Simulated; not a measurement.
# Which axis? Three views of NaC

NaC, orthorhombic, space group Immm (No. 71), a = 4.174 Å, b = 5.431 Å and c = 6.371 Å. This is the relaxed structure, by PBE.

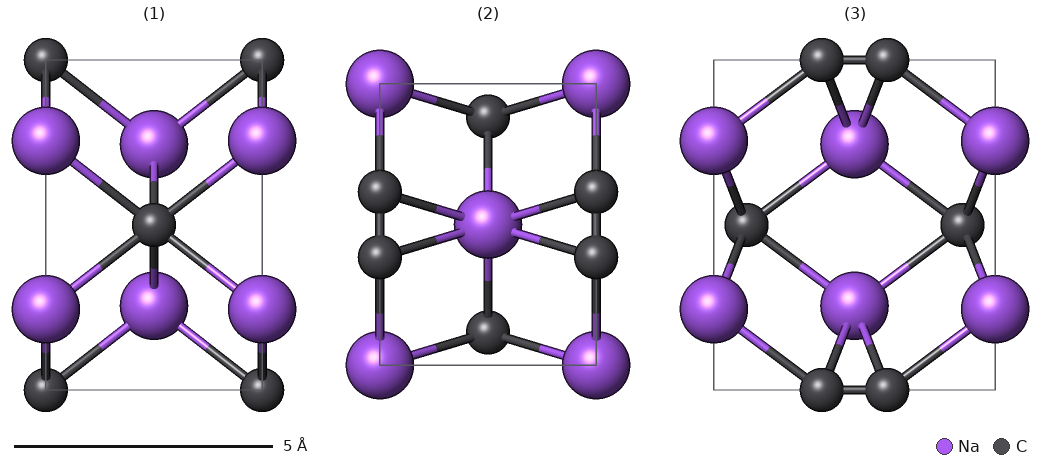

## Exercises

1. Panel (1) looks down which axis?
2. Panel (2) looks down which axis?
3. Panel (3) looks down which axis?

## Answers

1. Down b: its outline is spanned by a and c (4.17 by 6.37 Å), which the scale bar confirms.
2. Down c: its outline is spanned by a and b (4.17 by 5.43 Å), which the scale bar confirms.
3. Down a: its outline is spanned by b and c (5.43 by 6.37 Å), which the scale bar confirms.

Atoms that lie behind one another merge in such a view: the 20 balls drawn show at 12 places down a, 11 places down b and 11 places down c.

Run time: 8.6 s on 4 threads of Intel Xeon Platinum 8259CL at 2.50GHz (Skylake/Cascade Lake), shared host (cell relaxation, PBE, NaC, 4 atoms, k-mesh 8×8×8, cutoff 420 eV).
